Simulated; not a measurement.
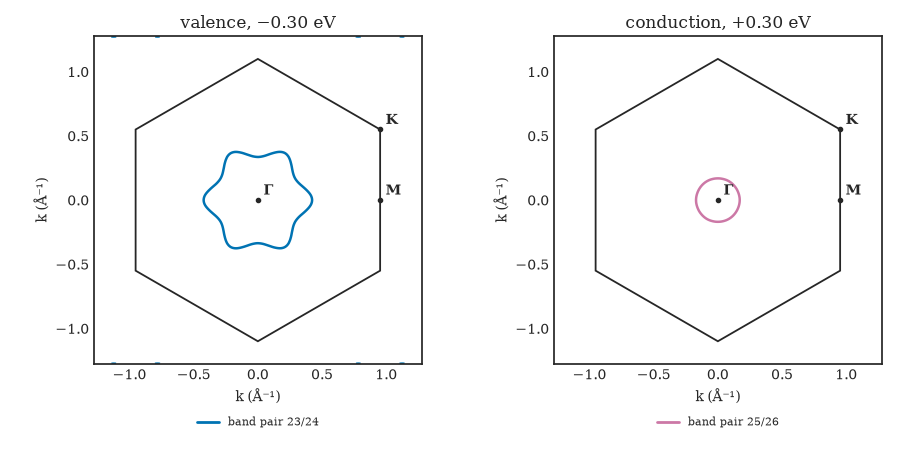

A MgBr2 monolayer (space group of the slab cell P-3m1): constant-energy contours at both band edges (energies from each edge).

Method: DFT PBE, spin-orbit coupling, plane waves, PAW; levels and slopes on a k mesh at the converged density. Non-magnetic. With an inversion centre and no moment every band is doubly degenerate; a pair is shown and named once. Mesh 30×30×1, interpolated with the band slopes. Cell and positions as given, without relaxation.

Masses come from a second pass at points close to the extrema; at the energies drawn a band may no longer be parabolic.

What kind of gap has this crystal, and what size does the calculation give?

Answer. The gap is direct, 4.53 eV at this level of theory (semilocal functionals give gaps that are too small, and can reorder valleys that lie close).

Give the valleys and their effective masses.

Answer. Valence band (extrema up to 0.30 eV from the edge): one maximum at Γ, mass 0.60 mₑ in all directions. Band pair 23/24 forms the valence edge.
Conduction band (extrema up to 0.30 eV from the edge): one minimum at Γ, mass 0.33 mₑ in all directions. Band pair 25/26 forms the conduction edge.

The run behind this (3 atoms in its input) needed 4.5 min of wall time on one thread of Arm Neoverse V1, with a peak memory of 0.92 GiB. The command was `dft run input.yaml --threads 1 --pin off --max-ram 3072MiB --backend cpu --events-out ev --progress --plain --runs-dir out`. The host was shared, so the time is rough. The program was a development build.
